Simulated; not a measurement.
Geometry relaxation, with input and output: HfB2

The run: geometry relaxation of HfB2 (3 atoms in the cell). Method and program: DFT, PBE, plane waves, PAW, no spin polarisation.

The structure derives from an entry of the Crystallography Open Database. Figures and captions count atoms from 1; the log counts them from 0 in places.

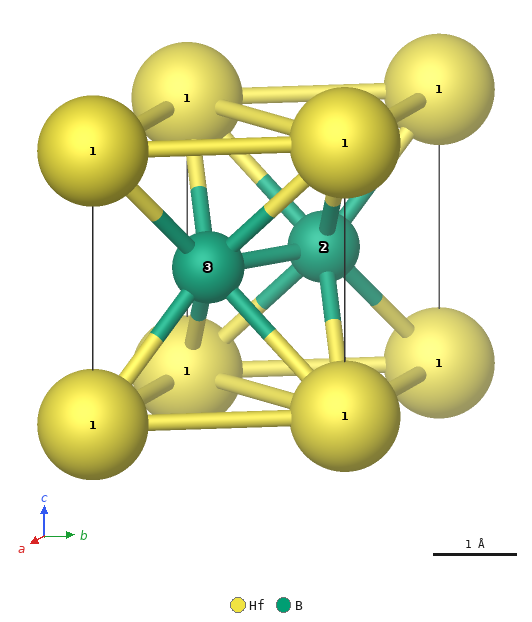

The starting structure (ball-and-stick view of the cell of the calculation, seen slightly off an axis; atoms are numbered from 1 in the order of the input).

## Input
```yaml
crystal:
  lattice:
    - [3.087692057, 0.0, 0.0]
    - [-1.5438460285, 2.6740197604, 0.0]
    - [0.0, 0.0, 3.4053811519]
  atoms:
    - { symbol: Hf, position: [0.0, 0.0, 0.0] }
    - { symbol: B, position: [0.3333333333, 0.6666666667, 0.5] }
    - { symbol: B, position: [0.6666666667, 0.3333333333, 0.5] }
basis:
  ecutwfc: 420
kpoints:
  mp_grid: { grid: [6, 6, 6] }
hamiltonian:
  xc: pbe
scf:
  occupations: { method: fermi_dirac, width: 0.15 }
output:
  forces: true
  stress: true
  eigenvalues: true
relax:
  adjacent_minimum: "off"
  f_tol: 0.01
  max_steps: 30
  cell: { stress_tol: 0.1, fix: [volume] }
```

Hardware: 1 thread of Intel Xeon @ 2.90GHz (Ice Lake), 192 GiB of memory available, shared host.

Command:
```bash
dft run input.yaml --threads 1 --pin off --max-ram 2560MiB --backend cpu --events-out ev --progress --plain --runs-dir out
```

## The program's output
```
Engine: dft, x86_64-unknown-linux-gnu
Pseudopotentials: kind: paw
Pseudopotential: Hf, paw, valence charge 26, recommended cutoff 420 eV (normal), Hf.paw
Pseudopotential: B, paw, valence charge 3, recommended cutoff 420 eV (normal), B.paw
Functional definition: PBE
  parameter kappa = 0.804
  parameter beta = 0.06672455060314922
  exchange = pbe_x(kappa = kappa, mu = beta*pi^2/3)
  correlation = pbe_c(beta = beta)
Crystal: 3 atoms, lattice volume = 28.117 Å³
Basis set: ecut = 420 eV, 563 PW (Γ), exchange–correlation on 48×48×48 points (8 copies of the dense FFT grid, shifted against one another)
Bands: 20, of which v1, the nominal top of the filled ones, is band 16 counted from 1 (15 counted from 0)
Symmetry: 24 space group operations
Space group: P6/mmm (ITA 191), of the structure as read, at distance tolerance 3.0e-5 Å
k-points: 28 of 216
Non-local potential: Hf, projectors of the file, l = 0: 3, l = 1: 2, l = 2: 2, l = 3: 3
Non-local potential: B, projectors of the file, l = 0: 2, l = 1: 2, l = 2: 1
PAW form: soft (Blöchl's): semilocal exchange-correlation on the pseudo side does not see the compensation charge
PAW one-centre angular grid: Hf, 590 points (default); XC on 64 Gauss nodes
PAW one-centre angular grid: B, 110 points (default); XC on 64 Gauss nodes
Initial density: superposition of atomic densities (neutral atoms: chi_scale 0, normalization atom), corrected by the library's trained network
Initial wavefunctions: pseudopotential atomic-orbital guess
Functional: x = pbe(κ = 0.804, μ = 0.2195149727645171), c = pbe(β = 0.06672455060314922)
SCF iter   1: F=—  HF=-16036.096147 eV  |F-HF|=—  |Δ(HF+E_count)|=         —  Δρ=1.85e-3  dr2=8.52e-4  ethr=1.77e-3  ⟨swp⟩=4.0  Hψ=2161  notcnv=0
preconditioner: auto → none  [metal: Δε(μ)=0.145 eV  Ē_g=17.644 eV  σ=0.150 eV  W_gap=0.23  n_scr=8 (ndim 8)  ℏωp=38.4 eV  f_vac=0.000  D(μ)=0.67/eV (n_scr^D=2)  sad-step TF]
SCF iter   2: F=—  HF=-16036.095934 eV  |F-HF|=—  |Δ(HF+E_count)|=   2.13e-4  Δρ=1.12e-3  dr2=3.66e-4  ethr=2.66e-6  ⟨swp⟩=2.2  Hψ=1174  notcnv=0
SCF iter   3: F=—  HF=-16036.095829 eV  |F-HF|=—  |Δ(HF+E_count)|=   1.05e-4  Δρ=5.39e-4  dr2=1.33e-4  ethr=1.15e-6  ⟨swp⟩=2.0  Hψ=986  notcnv=0
SCF iter   4: F=—  HF=-16036.095755 eV  |F-HF|=—  |Δ(HF+E_count)|=   7.46e-5  Δρ=9.99e-5  dr2=2.78e-6  ethr=4.17e-7  ⟨swp⟩=2.0  Hψ=993  notcnv=0
SCF iter   5: F=—  HF=-16036.095765 eV  |F-HF|=—  |Δ(HF+E_count)|=   1.04e-5  Δρ=3.18e-5  dr2=1.03e-7  ethr=8.69e-9  ⟨swp⟩=2.0  Hψ=898  notcnv=0
SCF iter   6: F=-16036.095765 eV  HF=-16036.095765 eV  |F-HF|=5.41e-9  |Δ(HF+E_count)|=   2.77e-7  Δρ=5.55e-6  dr2=8.39e-9  ethr=3.13e-10  ⟨swp⟩=5.0  Hψ=2394  notcnv=0
SCF 1 converged in 6 iterations: F = -16036.095765 eV  dr2 = 8.39e-9
  greatest PAW one-centre occupation: 0.998 electrons in one spin orbital (limit 2), on the Hf atom at site 0 (counted from 0), in its partial waves of l = 0
relax step   1: F+E_penalty+E_count = -16036.09576538 eV  Δ(F+E_penalty+E_count) = +0.000e0 eV  max|allowed force component| = 4.626e-16 eV/Å  Δτ_max = 0.0000 Å  P = +17.299 GPa  Ω = 28.117 Å³  fix = [volume]  reactions: volume +17.299 GPa  (6 SCF iters, dr2 threshold 1.00e-7 eV, accepted)
Initial density: handed on by an earlier stage of this run
Initial wavefunctions: those handed on with the density
iter 1 solved again at ethr=1.22e-7 eV; its pass at ethr=3.10e-3 eV (dr2=3.89e-5 eV) is discarded
SCF iter   1: F=—  HF=-16036.095908 eV  |F-HF|=—  |Δ(HF+E_count)|=         —  Δρ=4.00e-4  dr2=4.54e-5  ethr=1.22e-7  ⟨swp⟩=2.1  Hψ=2951  notcnv=0
preconditioner: auto → none  [metal: Δε(μ)=0.144 eV  Ē_g=17.658 eV  σ=0.150 eV  W_gap=0.23  n_scr=8 (ndim 8)  ℏωp=38.4 eV  f_vac=0.000  D(μ)=0.66/eV (n_scr^D=2)]
SCF iter   2: F=—  HF=-16036.095908 eV  |F-HF|=—  |Δ(HF+E_count)|=   2.05e-7  Δρ=1.44e-4  dr2=4.68e-6  ethr=1.22e-7  ⟨swp⟩=2.0  Hψ=783  notcnv=0
SCF iter   3: F=—  HF=-16036.095907 eV  |F-HF|=—  |Δ(HF+E_count)|=   1.23e-6  Δρ=6.45e-5  dr2=9.41e-7  ethr=1.46e-8  ⟨swp⟩=2.0  Hψ=990  notcnv=0
SCF iter   4: F=-16036.095907 eV  HF=-16036.095907 eV  |F-HF|=1.71e-8  |Δ(HF+E_count)|=   3.58e-7  Δρ=2.04e-5  dr2=4.08e-8  ethr=9.37e-10  ⟨swp⟩=5.2  Hψ=2565  notcnv=0
SCF 2 converged in 4 iterations: F = -16036.095907 eV  dr2 = 4.08e-8
relax step   2: F+E_penalty+E_count = -16036.09590658 eV  Δ(F+E_penalty+E_count) = -1.412e-4 eV  max|allowed force component| = 4.441e-16 eV/Å  Δτ_max = 0.0000 Å  P = +17.224 GPa  Ω = 28.117 Å³  energy of the carried Pulay correction = -1.119e-5 eV  fix = [volume]  reactions: volume +17.224 GPa  (4 SCF iters, dr2 threshold 3.00e-7 eV, accepted)
iter 1 solved again at ethr=5.73e-9 eV; its pass at ethr=3.10e-3 eV (dr2=1.83e-6 eV) is discarded
SCF iter   1: F=—  HF=-16036.095908 eV  |F-HF|=—  |Δ(HF+E_count)|=         —  Δρ=7.89e-5  dr2=2.11e-6  ethr=5.73e-9  ⟨swp⟩=2.1  Hψ=2946  notcnv=0
preconditioner: auto → none  [metal: Δε(μ)=0.145 eV  Ē_g=17.656 eV  σ=0.150 eV  W_gap=0.23  n_scr=8 (ndim 8)  ℏωp=38.4 eV  f_vac=0.000  D(μ)=0.66/eV (n_scr^D=2)]
SCF iter   2: F=—  HF=-16036.095922 eV  |F-HF|=—  |Δ(HF+E_count)|=   1.43e-5  Δρ=2.58e-5  dr2=2.11e-7  ethr=5.73e-9  ⟨swp⟩=2.2  Hψ=846  notcnv=0
SCF iter   3: F=-16036.095922 eV  HF=-16036.095922 eV  |F-HF|=4.92e-8  |Δ(HF+E_count)|=   6.84e-8  Δρ=1.15e-5  dr2=3.85e-8  ethr=3.04e-10  ⟨swp⟩=4.9  Hψ=2361  notcnv=0
SCF 3 converged in 3 iterations: F = -16036.095922 eV  dr2 = 3.85e-8
relax step   3: F+E_penalty+E_count = -16036.09592219 eV  Δ(F+E_penalty+E_count) = -1.561e-5 eV  max|allowed force component| = 5.181e-16 eV/Å  Δτ_max = 0.0000 Å  P = +17.239 GPa  Ω = 28.117 Å³  energy of the carried Pulay correction = -8.727e-6 eV  fix = [volume]  reactions: volume +17.239 GPa  (3 SCF iters, dr2 threshold 9.71e-8 eV, accepted)
Initial wavefunctions: pseudopotential atomic-orbital guess (no wavefunctions were taken with the density)
iter 1 solved again at ethr=9.91e-9 eV; its pass at ethr=3.10e-3 eV (dr2=3.17e-6 eV) is discarded
SCF iter   1: F=—  HF=-16036.095898 eV  |F-HF|=—  |Δ(HF+E_count)|=         —  Δρ=1.22e-5  dr2=3.79e-8  ethr=9.91e-9  ⟨swp⟩=3.5  Hψ=3966  notcnv=0
preconditioner: auto → none  [metal: Δε(μ)=0.145 eV  Ē_g=17.657 eV  σ=0.150 eV  W_gap=0.23  n_scr=8 (ndim 8)  ℏωp=38.4 eV  f_vac=0.000  D(μ)=0.66/eV (n_scr^D=2)]
SCF iter   2: F=—  HF=-16036.095913 eV  |F-HF|=—  |Δ(HF+E_count)|=   1.50e-5  Δρ=5.74e-6  dr2=9.17e-9  ethr=1.19e-10  ⟨swp⟩=2.0  Hψ=1013  notcnv=0
SCF iter   3: F=—  HF=-16036.095913 eV  |F-HF|=—  |Δ(HF+E_count)|=   3.71e-9  Δρ=3.01e-6  dr2=9.23e-10  ethr=2.87e-11  ⟨swp⟩=2.0  Hψ=1000  notcnv=0
SCF iter   4: F=-16036.095913 eV  HF=-16036.095913 eV  |F-HF|=7.28e-12  |Δ(HF+E_count)|=  5.82e-11  Δρ=5.26e-7  dr2=1.97e-11  ethr=1.00e-12  ⟨swp⟩=3.1  Hψ=2229  notcnv=0
SCF 4 converged in 4 iterations: F = -16036.095913 eV  dr2 = 1.97e-11
relax step   4: F+E_penalty+E_count = -16036.09591326 eV  Δ(F+E_penalty+E_count) = +8.923e-6 eV  max|allowed force component| = 4.934e-16 eV/Å  Δτ_max = 0.0000 Å  P = +17.240 GPa  Ω = 28.117 Å³  fix = [volume]  reactions: volume +17.240 GPa  stress off target by 4.29e-3 GPa on what of the cell is left free  SCF on the basis re-selected at this cell (its energy is not comparable with the rows above)  (4 SCF iters)
```

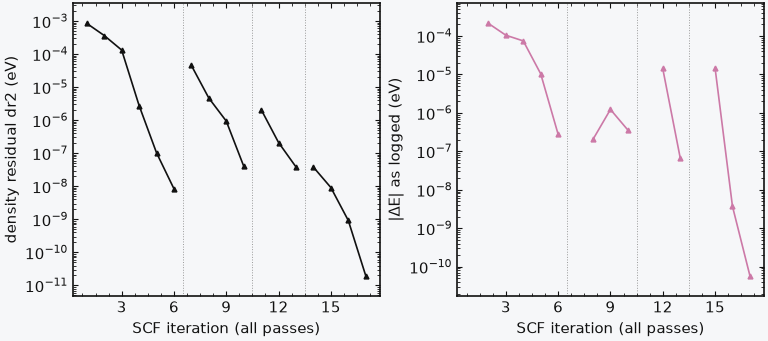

Convergence of the self-consistent field: density residual dr2 and size of the energy change against the SCF iteration. The dotted lines part the SCF passes of the relaxation: geometry steps, rejected trials and re-solves on a re-selected basis. The passes take 6, 4, 3 and 4 iterations.

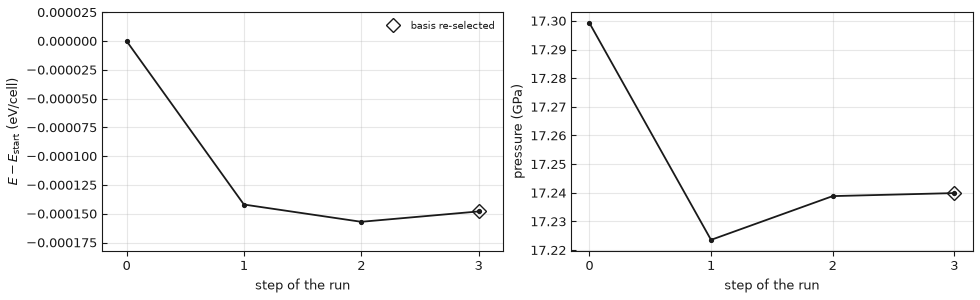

Progress of the relaxation, step by step (the first geometry is step 0 here and step 1 in the log). The atoms keep their places relative to the cell (all moves are under 0.005 Å). The space group stays P6/mmm (No. 191). After 2 geometry steps the energy has fallen by 0.2 meV per cell of the calculation. All forces vanish by symmetry, so only the cell relaxes. The pressure goes from 17.30 to 17.24 GPa. A last SCF at the same geometry on a re-selected plane-wave basis shifts the energy by +0.0 meV per cell of the calculation. (Atoms are counted from 1 in the order of the input.)

```
basis re-selected at this cell: Δ(F+E_penalty+E_count) = +8.923e-6 eV, ΔP = +0.001 GPa vs the last step (what re-selecting the basis moved, of the pressure what is left beyond the Pulay correction that the steps carried, after the strain that the cell walked since its last selection, with what the two solves' SCF thresholds leave and, on support functions, any second-order correction that the steps lacked; it is no measure of the basis error at this ecutwfc). This SCF's stress stands 4.29e-3 GPa from its target on what of the cell is left free (relax.cell.stress_tol is 1.00e-1 GPa) and its largest allowed force component is 4.93e-16 eV/Å (relax.f_tol is 1.00e-2 eV/Å): within both
SCF converged after 4 iterations
Free energy (F): -16036.095913 eV
Harris-Foulkes:  -16036.095913 eV  (|F-HF|=7.28e-12)
Internal energy: -16036.049975 eV  (E = F + TS)
E sigma→0 (E₀):  -16036.072944 eV
Entropy (-TS):   -0.045939 eV (-15.313 meV/atom)
Fermi energy:    21.301810 eV
--- Per-component energies (eV) ---
  E_band       = 169.232586
  E_kinetic    = 531.853869
  E_local      = -5127.755928  (includes V_loc(G=0)·N_el)
  E_nonlocal   = -1221.021525
  E_hartree    = 2460.478515
  E_xc         = -368.960610
  E_vxc        = -348.851111  (∫ρ·V_xc dr)
  E_paw        = -7086.556061  (= ΣΔE_a)
  E_vpaw       = 1414.050248  (= ΣTr[D̂ρ^β])
  E_aug_tail   = -0.000006  (compensation charges beyond the density's cutoff)
  E_ewald      = -5224.088228
  E_smearing   = -0.045939  (= −TS)
  E_closure    = 0.000000  (closes the sum)
  Σ components = -16036.095913   (vs F -16036.095913, Δ=0.00e0)
--- Forces (eV/Å), atoms counted from 1 ---
  atom   1  Hf     0.00000000    -0.00000000     0.00000000
  atom   2  B      0.00000000    -0.00000000    -0.00000000
  atom   3  B      0.00000000     0.00000000     0.00000000
  max |Σ_I F_I| component: 1.11e-16 eV/Å
--- Stress (GPa, compression-positive) ---
       17.242045       0.000000      -0.000000
        0.000000      17.242045      -0.000000
       -0.000000      -0.000000      17.235609
  P = ⅓ Tr σ = 17.2399 GPa (172.399 kbar)
--- Band table (eV; the first three rows and the last of 28) ---
  k-point 0: bands = ["-39.9034", "-8.8204", "-8.2678", "-8.2678", "7.6202", "10.1318", "10.1542", "10.1695", "10.1695", "10.1738", "10.1738", "10.2836", "18.5596", "18.5904", "18.5904", "19.0367", "25.9495", "25.9495", "26.6827", "26.6827"]
  k-point 1: bands = ["-39.9008", "-8.9129", "-8.2610", "-8.2610", "8.0937", "10.1269", "10.1540", "10.1666", "10.1666", "10.1763", "10.1763", "10.2836", "16.6002", "18.8932", "18.8932", "20.8801", "23.9455", "23.9455", "25.7302", "25.7302"]
  k-point 2: bands = ["-39.8958", "-9.0919", "-8.2473", "-8.2473", "9.2929", "10.1329", "10.1524", "10.1524", "10.1537", "10.1902", "10.1902", "10.2837", "14.4185", "19.7299", "19.7299", "22.4321", "22.4321", "22.9571", "23.8768", "23.8768"]
  k-point 27: bands = ["-39.8249", "-8.9355", "-8.8472", "-8.8472", "10.1344", "10.1344", "10.1641", "10.1678", "10.1678", "10.1895", "10.2538", "12.3315", "12.3315", "16.1231", "18.4714", "18.4714", "26.6389", "27.4546", "29.1744", "29.1744"]
--- Relaxed structure (3 steps of the walk, 3 accepted, 1 SCFs on fresh bases) ---
  F+E_penalty+E_count = -16036.09591326 eV   max|allowed force component| = 4.934e-16 eV/Å   (the final SCF, on the basis selected at the relaxed cell)
  cell:  # Å, volume = 28.1167 Å³
    - [3.090472663327852, 0.0, -2.4445356335733695e-34]
    - [-1.545236331663926, 2.6764278361432727, 2.7747564534826236e-34]
    - [-2.696051101626505e-34, 1.9771041411927703e-34, 3.3992560275875925]
  atoms:
    - { symbol: Hf, position: [-6.46623601024332e-36, -6.001981152431671e-36, -7.238752860189416e-86] }
    - { symbol: B, position: [0.3333333333333333, 0.6666666666666666, 0.4999999999999999] }
    - { symbol: B, position: [0.6666666666666666, 0.3333333333333333, 0.4999999999999999] }
```

## Trajectory as extended XYZ (Å, eV, eV/Å), 4 frames, from step=1 to step=4
```
3
Lattice="3.0877 0.0000 0.0000 -1.5438 2.6740 0.0000 0.0000 0.0000 3.4054" Properties=species:S:1:pos:R:3:forces:R:3 step=1 energy=-16036.09577 pressure_GPa=17.30
Hf    0.0000    0.0000    0.0000    0.0000   0.0000   0.0000
B     0.0000    1.7827    1.7027    0.0000   0.0000   0.0000
B     1.5438    0.8913    1.7027    0.0000   0.0000   0.0000
3
Lattice="3.0913 0.0000 0.0000 -1.5456 2.6771 0.0000 0.0000 0.0000 3.3975" Properties=species:S:1:pos:R:3:forces:R:3 step=2 energy=-16036.09591 pressure_GPa=17.22
Hf    0.0000    0.0000    0.0000    0.0000   0.0000   0.0000
B     0.0000    1.7847    1.6988    0.0000   0.0000   0.0000
B     1.5456    0.8924    1.6988    0.0000   0.0000   0.0000
3
Lattice="3.0905 0.0000 0.0000 -1.5452 2.6764 0.0000 0.0000 0.0000 3.3993" Properties=species:S:1:pos:R:3:forces:R:3 step=3 energy=-16036.09592 pressure_GPa=17.24
Hf    0.0000    0.0000    0.0000    0.0000   0.0000   0.0000
B     0.0000    1.7843    1.6996    0.0000   0.0000   0.0000
B     1.5452    0.8921    1.6996    0.0000   0.0000   0.0000
3
Lattice="3.0905 0.0000 0.0000 -1.5452 2.6764 0.0000 0.0000 0.0000 3.3993" Properties=species:S:1:pos:R:3:forces:R:3 step=4 energy=-16036.09591 pressure_GPa=17.24
Hf    0.0000    0.0000    0.0000    0.0000   0.0000   0.0000
B     0.0000    1.7843    1.6996    0.0000   0.0000   0.0000
B     1.5452    0.8921    1.6996    0.0000   0.0000   0.0000
```

## Key numbers

```tsv
quantity	value
outcome	converged
space group (tolerance 0.01 Å)	P6/mmm (191)
electrons treated	32
free energy	−16036.0959 eV
Fermi energy	21.302 eV
gap on the k-point mesh	none (metallic)
pressure	17.24 GPa
final volume	28.12 Å³
largest force (length of the vector) at the end	under 0.001 eV/Å
final cell	a = 3.090 Å, b = 3.090 Å, c = 3.399 Å, α = 90.00°, β = 90.00°, γ = 120.00°
wall time	6.5 s
peak memory	0.35 GiB
```

Settings chosen away from the usual ones: volume x 0.94, shape and atoms relaxed. These settings are looser than, or depart from, a standard set-up, so the numbers are not reference values for this system. Results for this metal are sensitive to the k-point mesh. Spin–orbit coupling is left out, which matters for Hf.
